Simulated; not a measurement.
**Preparing CsSn2Br5 (I4/mcm) as a host crystal**

Before any defect goes in: CsSn2Br5 (I4/mcm) at rest, and how it screens a charge.

Main program and level: unnamed code; plane-wave PAW DFT, PBEsol; relaxation of the host's cell and atoms, in the first sound run; inputs show where later runs differ.

## 1. The structure

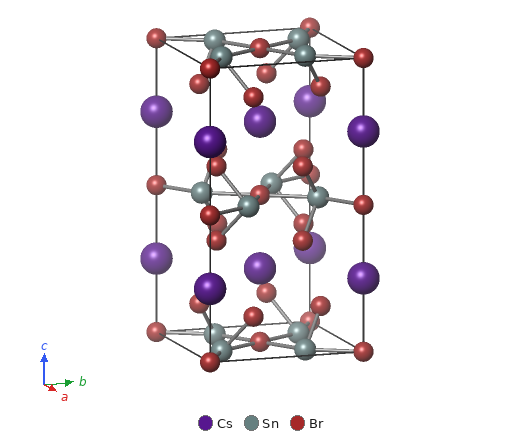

Start, viewed slightly off an axis; caesium purple, tin teal, bromine red. This picture shows the conventional cell, with its axes. Some periodic images of atoms are drawn too.

## 2. Host cell relaxation

Lattice and positions are set free, within the symmetry that the program keeps.

File cell/input.yaml:

```yaml
crystal:
  lattice:
    - [-4.2764269, 4.2764269, 7.885819]
    - [4.2764269, -4.2764269, 7.885819]
    - [4.2764269, 4.2764269, -7.885819]
  atoms:
    - { symbol: Cs, position: [0.25, 0.25, 0.0] }
    - { symbol: Cs, position: [0.75, 0.75, 0.0] }
    - { symbol: Sn, position: [0.18509732, 0.68509733, 0.87019465] }
    - { symbol: Sn, position: [0.68509733, 0.81490267, 0.5] }
    - { symbol: Sn, position: [0.31490268, 0.18509732, 0.5] }
    - { symbol: Sn, position: [0.81490267, 0.31490268, 0.12980535] }
    - { symbol: Br, position: [0.46564939, 0.96564939, 0.1785183] }
    - { symbol: Br, position: [0.21286891, 0.71286891, 0.1785183] }
    - { symbol: Br, position: [0.53435061, 0.03435061, 0.8214817] }
    - { symbol: Br, position: [0.03435061, 0.21286891, 0.5] }
    - { symbol: Br, position: [0.71286891, 0.53435061, 0.5] }
    - { symbol: Br, position: [0.96564939, 0.78713109, 0.5] }
    - { symbol: Br, position: [0.5, 0.5, 0.0] }
    - { symbol: Br, position: [0.0, 0.0, 0.0] }
    - { symbol: Br, position: [0.78713109, 0.28713109, 0.8214817] }
    - { symbol: Br, position: [0.28713109, 0.46564939, 0.5] }
basis:
  ecutwfc: 420
  xc_grid: 2
hamiltonian:
  xc: pbesol
kpoints:
  mp_grid: { grid: [5, 5, 5] }
scf:
  occupations: { method: fixed }
  max_iter: 100
relax:
  f_tol: 0.005
  max_steps: 60
  cell: {}
output:
  forces: true
  stress: true
checkpoint:
  write: "../cell.run"
  compress: false
  write_wavefunctions: false
  write_every: 100000
```

Run with:

```console
> dft run input.yaml --threads 8 --pin off --max-ram 14131MiB --backend cpu --events-out ev --progress --plain --runs-dir out
```

Numbers of over 12 decimals in the logs are rounded to 6 here.

What it wrote:

```text
[... repeated set-up lines and file paths are left out, and long positions are rounded to six places ...]
Engine: dft, aarch64-unknown-linux-gnu
Pseudopotentials: kind: paw
Pseudopotential: Cs, paw, valence charge 9, recommended cutoff 420 eV (normal), Cs.paw
Pseudopotential: Sn, paw, valence charge 14, recommended cutoff 420 eV (normal), Sn.paw
Pseudopotential: Br, paw, valence charge 7, recommended cutoff 420 eV (normal), Br.paw
Functional definition: PBEsol
  exchange = pbesol_x
  correlation = pbesol_c
Crystal: 16 atoms, lattice volume = 576.858 Å³
Basis set: ecut = 420 eV, 11239 PW (Γ), exchange–correlation on 144×144×144 points (8 copies of the dense FFT grid, shifted against one another)
Bands: 88, of which v1, the nominal top of the filled ones, is band 72 counted from 1 (71 counted from 0)
Symmetry: 16 space group operations
Space group: I4/mcm (ITA 140), of the structure as read, at distance tolerance 8.3e-5 Å
k-points: 18 of 125
Non-local potential: Cs, projectors of the file, l = 0: 3, l = 1: 2, l = 2: 2, l = 3: 2
Non-local potential: Sn, projectors of the file, l = 0: 2, l = 1: 2, l = 2: 2, l = 3: 2
Non-local potential: Br, projectors of the file, l = 0: 2, l = 1: 2, l = 2: 2
PAW form: soft (Blöchl's): semilocal exchange-correlation on the pseudo side does not see the compensation charge
PAW frozen core: Cs, regenerated for the run's functional, and the local potential with it (the file was generated under x = pbe(κ = 0.804, μ = 0.219515), c = pbe(β = 0.066725))
PAW frozen core: Sn, regenerated for the run's functional, and the local potential with it (the file was generated under x = pbe(κ = 0.804, μ = 0.219515), c = pbe(β = 0.066725))
PAW frozen core: Br, regenerated for the run's functional, and the local potential with it (the file was generated under x = pbe(κ = 0.804, μ = 0.219515), c = pbe(β = 0.066725))
PAW one-centre angular grid: Cs, 194 points (default); XC on 64 Gauss nodes
PAW one-centre angular grid: Sn, 590 points (default); XC on 64 Gauss nodes
PAW one-centre angular grid: Br, 110 points (default); XC on 64 Gauss nodes
Initial density: superposition of atomic densities (neutral atoms: chi_scale 0, normalization atom), corrected by the library's trained network
Initial wavefunctions: pseudopotential atomic-orbital guess
Functional: x = pbesol(κ = 0.804, μ = 0.123457), c = pbesol(β = 0.046)
SCF iter   1: F=—  HF=-62352.156630 eV  |F-HF|=—  |Δ(HF+E_count)|=         —  Δρ=1.99e-3  dr2=3.27e-2  ethr=1.77e-3  ⟨swp⟩=5.8  Hψ=5181  notcnv=0  defer=248
preconditioner: auto → Resta (q_TF=auto, 2.165 Å⁻¹)  ε∞=3.6  [insulator: Δε(μ)=2.314 eV  Ē_g=9.535 eV  n_scr=96 (ndim 8)  ℏωp=15.5 eV  f_vac=0.069  ε∞_Penn≈3.6]
SCF iter   2: F=—  HF=-62352.156484 eV  |F-HF|=—  |Δ(HF+E_count)|=   1.46e-4  Δρ=9.87e-4  dr2=7.55e-3  ethr=2.27e-5  ⟨swp⟩=3.7  Hψ=3517  notcnv=0  defer=252
SCF iter   3: F=—  HF=-62352.156874 eV  |F-HF|=—  |Δ(HF+E_count)|=   3.90e-4  Δρ=2.55e-4  dr2=4.11e-4  ethr=5.24e-6  ⟨swp⟩=2.6  Hψ=2663  notcnv=0  defer=252
SCF iter   4: F=—  HF=-62352.157029 eV  |F-HF|=—  |Δ(HF+E_count)|=   1.56e-4  Δρ=8.95e-5  dr2=8.05e-5  ethr=2.86e-7  ⟨swp⟩=3.0  Hψ=2748  notcnv=0  defer=252
SCF iter   5: F=—  HF=-62352.157115 eV  |F-HF|=—  |Δ(HF+E_count)|=   8.53e-5  Δρ=1.91e-5  dr2=4.79e-6  ethr=5.59e-8  ⟨swp⟩=2.0  Hψ=2111  notcnv=0  defer=242
SCF iter   6: F=—  HF=-62352.157118 eV  |F-HF|=—  |Δ(HF+E_count)|=   3.55e-6  Δρ=7.51e-6  dr2=6.80e-7  ethr=3.33e-9  ⟨swp⟩=2.0  Hψ=2687  notcnv=0  defer=242
SCF iter   7: F=-62352.157119 eV  HF=-62352.157119 eV  |F-HF|=3.89e-8  |Δ(HF+E_count)|=   4.32e-7  Δρ=2.48e-6  dr2=6.56e-8  ethr=6.94e-11  ⟨swp⟩=5.0  Hψ=6078  notcnv=0
SCF 1 converged in 7 iterations: F = -62352.157119 eV  dr2 = 6.56e-8
  greatest PAW one-centre occupation: 0.993 electrons in one spin orbital (limit 2), on the Sn atom at site 5 (counted from 0), in its partial waves of l = 2
relax step   1: F+E_penalty+E_count = -62352.15711865 eV  Δ(F+E_penalty+E_count) = +0.000e0 eV  max|allowed force component| = 9.535e-2 eV/Å  Δτ_max = 0.0000 Å  P = -0.984 GPa  Ω = 576.858 Å³  (7 SCF iters, dr2 threshold 1.00e-7 eV, accepted)
[... the SCF cycles and remarks between the steps are left out from here to the last step ...]
relax step   2: F+E_penalty+E_count = -62352.27685820 eV  Δ(F+E_penalty+E_count) = -1.197e-1 eV  max|allowed force component| = 2.164e-1 eV/Å  Δτ_max = 0.1156 Å  P = +0.542 GPa  Ω = 539.864 Å³  energy of the carried Pulay correction = +4.124e-3 eV  (6 SCF iters, dr2 threshold 1.60e-6 eV, accepted)
relax step   3: F+E_penalty+E_count = -62352.33916432 eV  Δ(F+E_penalty+E_count) = -6.231e-2 eV  max|allowed force component| = 9.399e-2 eV/Å  Δτ_max = 0.0556 Å  P = -0.006 GPa  Ω = 541.960 Å³  energy of the carried Pulay correction = +3.883e-3 eV  (5 SCF iters, dr2 threshold 1.60e-6 eV, accepted)
relax step   4: F+E_penalty+E_count = -62352.36216870 eV  Δ(F+E_penalty+E_count) = -2.300e-2 eV  max|allowed force component| = 2.895e-2 eV/Å  Δτ_max = 0.0612 Å  P = +0.011 GPa  Ω = 532.609 Å³  energy of the carried Pulay correction = +4.965e-3 eV  (6 SCF iters, dr2 threshold 5.52e-7 eV, accepted)
relax step   5: F+E_penalty+E_count = -62352.36452364 eV  Δ(F+E_penalty+E_count) = -2.355e-3 eV  max|allowed force component| = 7.462e-3 eV/Å  Δτ_max = 0.0179 Å  P = +0.028 GPa  Ω = 530.238 Å³  energy of the carried Pulay correction = +5.243e-3 eV  (6 SCF iters, dr2 threshold 5.24e-8 eV, accepted)
relax step   6: F+E_penalty+E_count = -62352.36472552 eV  Δ(F+E_penalty+E_count) = -2.019e-4 eV  max|allowed force component| = 3.835e-4 eV/Å  Δτ_max = 0.0047 Å  P = +0.000 GPa  Ω = 530.414 Å³  energy of the carried Pulay correction = +5.222e-3 eV  (6 SCF iters, dr2 threshold 3.48e-9 eV, accepted)
Initial wavefunctions: pseudopotential atomic-orbital guess (no wavefunctions were taken with the density)
iter 1 solved again at ethr=3.49e-7 eV; its pass at ethr=3.10e-3 eV (dr2=5.02e-4 eV) is discarded
SCF iter   1: F=—  HF=-62352.359807 eV  |F-HF|=—  |Δ(HF+E_count)|=         —  Δρ=6.04e-5  dr2=2.75e-6  ethr=3.49e-7  ⟨swp⟩=3.6  Hψ=9868  notcnv=0  defer=252
SCF iter   2: F=—  HF=-62352.359606 eV  |F-HF|=—  |Δ(HF+E_count)|=   2.01e-4  Δρ=3.05e-5  dr2=7.28e-7  ethr=1.91e-9  ⟨swp⟩=2.8  Hψ=2963  notcnv=0  defer=249
SCF iter   3: F=—  HF=-62352.359608 eV  |F-HF|=—  |Δ(HF+E_count)|=   2.30e-6  Δρ=5.88e-6  dr2=4.21e-8  ethr=5.05e-10  ⟨swp⟩=2.0  Hψ=2032  notcnv=0  defer=249
SCF iter   4: F=—  HF=-62352.359608 eV  |F-HF|=—  |Δ(HF+E_count)|=   6.45e-8  Δρ=5.01e-7  dr2=6.43e-10  ethr=2.93e-11  ⟨swp⟩=2.1  Hψ=2600  notcnv=0  defer=249
SCF iter   5: F=-62352.359608 eV  HF=-62352.359608 eV  |F-HF|=7.28e-12  |Δ(HF+E_count)|=  7.28e-12  Δρ=1.03e-7  dr2=3.29e-11  ethr=1.00e-12  ⟨swp⟩=5.0  Hψ=6432  notcnv=0
SCF 7 converged in 5 iterations: F = -62352.359608 eV  dr2 = 3.29e-11
relax step   7: F+E_penalty+E_count = -62352.35960837 eV  Δ(F+E_penalty+E_count) = +5.117e-3 eV  max|allowed force component| = 5.673e-4 eV/Å  Δτ_max = 0.0000 Å  P = +0.000 GPa  Ω = 530.414 Å³  stress off target by 1.12e-2 GPa  SCF on the basis re-selected at this cell (its energy is not comparable with the rows above)  (5 SCF iters)
basis re-selected at this cell: Δ(F+E_penalty+E_count) = +5.117e-3 eV, ΔP = +0.000 GPa vs the last step (what re-selecting the basis moved, of the pressure what is left beyond the Pulay correction that the steps carried, after the strain that the cell walked [...]
SCF converged after 5 iterations
Free energy (F): -62352.359608 eV
Harris-Foulkes:  -62352.359608 eV  (|F-HF|=7.28e-12)
Internal energy: -62352.359608 eV  (E = F + TS)
E sigma→0 (E₀):  -62352.359608 eV
Fermi energy:    3.946399 eV
--- Per-component energies (eV) ---
  E_band       = -837.418179
  E_kinetic    = 2358.665942
  E_local      = -8761.939364  (includes V_loc(G=0)·N_el)
  E_nonlocal   = 643.038040
  E_hartree    = 4076.212825
  E_xc         = -4482.016575
  E_vxc        = -1681.958812  (∫ρ·V_xc dr)
  E_paw        = -48237.155549  (= ΣΔE_a)
  E_vpaw       = -1547.649608  (= ΣTr[D̂ρ^β])
  E_aug_tail   = -0.000006  (compensation charges beyond the density's cutoff)
  E_ewald      = -7951.515304
  E_core_change = 2.350382  (= ΣΔE_core)
  E_smearing   = -0.000000  (= −TS)
  E_closure    = -0.000000  (closes the sum)
  Σ components = -62352.359608   (vs F -62352.359608, Δ=0.00e0)
--- Forces (eV/Å), atoms counted from 1 ---
  atom   1  Cs     0.00000000     0.00000000     0.00000000
  atom   2  Cs     0.00000000     0.00000000     0.00000000
  atom   3  Sn    -0.00056728    -0.00056728     0.00000000
  atom   4  Sn     0.00056728    -0.00056728     0.00000000
  atom   5  Sn    -0.00056728     0.00056728     0.00000000
  atom   6  Sn     0.00056728     0.00056728     0.00000000
  atom   7  Br    -0.00021661    -0.00021661    -0.00001728
  atom   8  Br    -0.00021661    -0.00021661     0.00001728
  atom   9  Br     0.00021661     0.00021661     0.00001728
  atom  10  Br    -0.00021661     0.00021661     0.00001728
  atom  11  Br     0.00021661    -0.00021661     0.00001728
  atom  12  Br     0.00021661    -0.00021661    -0.00001728
  atom  13  Br     0.00000000    -0.00000000    -0.00000000
  atom  14  Br     0.00000000     0.00000000     0.00000000
  atom  15  Br     0.00021661     0.00021661    -0.00001728
  atom  16  Br    -0.00021661     0.00021661    -0.00001728
  max |Σ_I F_I| component: 4.66e-18 eV/Å
--- Stress (GPa, compression-positive) ---
        0.006309       0.000000      -0.000000
        0.000000       0.006309      -0.000000
       -0.000000       0.000000      -0.011169
  P = ⅓ Tr σ = 0.0005 GPa (0.005 kbar)
--- Relaxed structure (6 steps of the walk, 6 accepted, 1 SCFs on fresh bases) ---
  F+E_penalty+E_count = -62352.35960837 eV   max|allowed force component| = 5.673e-4 eV/Å   (the final SCF, on the basis selected at the relaxed cell)
  cell:  # Å, volume = 530.4141 Å³
    - [-4.133650, 4.133650, 7.760464]
    - [4.133650, -4.133650, 7.760464]
    - [4.133650, 4.133650, -7.760464]
  atoms:
    - { symbol: Cs, position: [0.250000, 0.250000, 2.1233130851753984e-19] }
    - { symbol: Cs, position: [0.75, 0.75, 2.1233130851753952e-19] }
    - { symbol: Sn, position: [0.171424, 0.671424, 0.842848] }
    - { symbol: Sn, position: [0.671424, 0.828576, 0.5] }
    - { symbol: Sn, position: [0.328576, 0.171424, 0.5] }
    - { symbol: Sn, position: [0.828576, 0.328576, 0.157152] }
    - { symbol: Br, position: [0.468660, 0.968660, 0.186476] }
    - { symbol: Br, position: [0.217816, 0.717816, 0.186476] }
    - { symbol: Br, position: [0.531340, 0.031340, 0.813524] }
    - { symbol: Br, position: [0.031340, 0.217816, 0.500000] }
    - { symbol: Br, position: [0.717816, 0.531340, 0.500000] }
    - { symbol: Br, position: [0.968660, 0.782184, 0.500000] }
    - { symbol: Br, position: [0.500000, 0.500000, 2.1233130851753822e-19] }
    - { symbol: Br, position: [1.4051371833253385e-19, 0, 2.123313085175392e-19] }
    - { symbol: Br, position: [0.782184, 0.282184, 0.813524] }
    - { symbol: Br, position: [0.282184, 0.468660, 0.5] }
```

Wall time 56 s (8 threads of Arm Neoverse V2, shared host); peak memory 2.8 GiB; 7.2 min of CPU time.

Relaxation path:

| step | energy less that of the first step (eV) | largest force component (eV/Å) | pressure (GPa) | volume (Å³) |
| --- | --- | --- | --- | --- |
| 1 | 0.0000 | 0.0954 | -0.98 | 576.86 |
| 2 | -0.1197 | 0.2164 | 0.54 | 539.86 |
| 3 | -0.1820 | 0.0940 | -0.01 | 541.96 |
| 4 | -0.2050 | 0.0290 | 0.01 | 532.61 |
| 5 | -0.2074 | 0.0075 | 0.03 | 530.24 |
| 6 | -0.2076 | 0.0004 | 0.00 | 530.41 |
| 7* | -0.2025 | 0.0006 | 0.00 | 530.41 |

Relaxation steps marked * repeat the geometry before them on a plane-wave basis chosen anew for their cell, so energy and pressure can jump there.

Forces are held to the 16 operations that the run works with; a distortion that breaks them can't arise in this run.

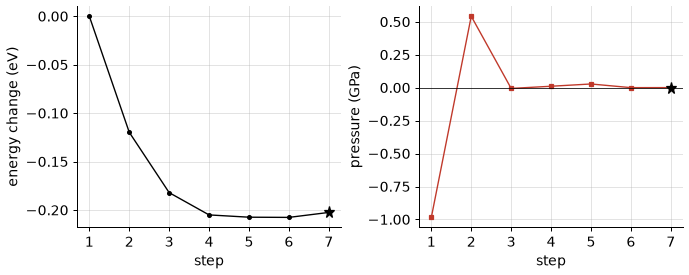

Energy and pressure along the relaxation. Stars mark steps on a basis chosen anew.

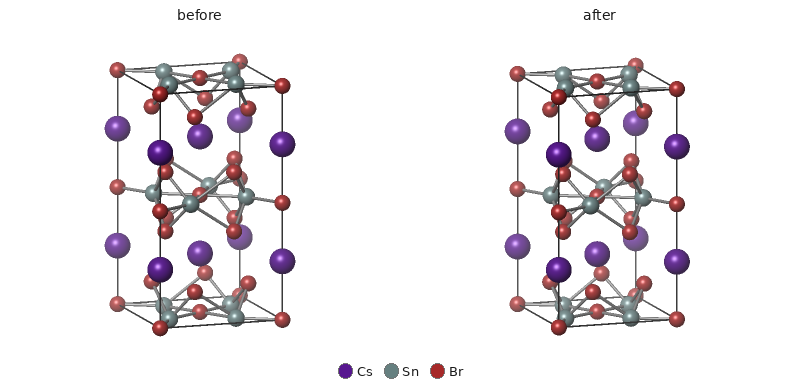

Before and after, at one scale.

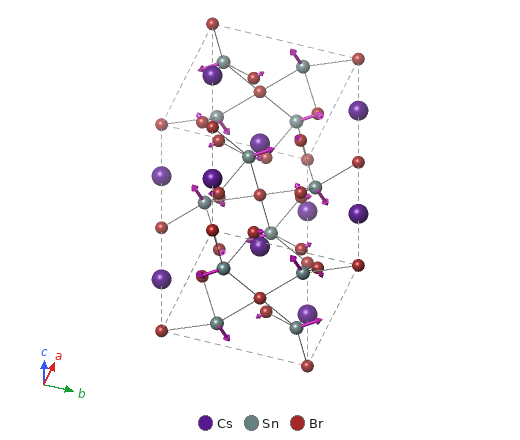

Displacements in the relaxation, exaggerated, measured against the changing cell; the longest in the cell stands for 0.16 Å. Some periodic images of atoms are drawn too.

| conventional cell, symmetrised | before | after | change |
| --- | --- | --- | --- |
| a (Å) | 8.553 | 8.267 | -3.3 % |
| b (Å) | 8.553 | 8.267 | -3.3 % |
| c (Å) | 15.772 | 15.521 | -1.6 % |
| volume (Å³/atom) | 36.05 | 33.15 | -8.1 % |

The atoms that moved most (Å, as changes of fractional coordinates times the final cell):

```csv
atom,dx,dy,dz,length
Sn4,0.113,-0.113,0.000,0.160
Sn6,0.113,0.113,0.000,0.160
Sn3,-0.113,-0.113,0.000,0.160
Sn5,-0.113,0.113,0.000,0.160
Br12,-0.033,0.033,-0.015,0.049
Br7,0.033,0.033,-0.015,0.049
Br11,-0.033,0.033,0.015,0.049
Br8,0.033,0.033,0.015,0.049
```

This step gave:

```
pressure : 4.83e-4 GPa
```

The relaxation ends with a largest force component of 5.7e-4 eV/Å and a pressure of 0.00 GPa.

(Continued in part 2 of 2.)

[Logs are printed without paths, hosts, clocks, repeated set-up lines and the standing remarks that a program may print on its own settings, such as how far it seeks lower states.]

[Hosts, paths, dates, database ids (printed as entryN), source tags and the programs' standing remarks are cut or masked in the printed files.]

[Runs of the host that timed out are not shown.]

[For some hosts the program warned that the k-mesh of the response run may be too coarse for force constants and the static dielectric constant; such warnings are not always shown.]
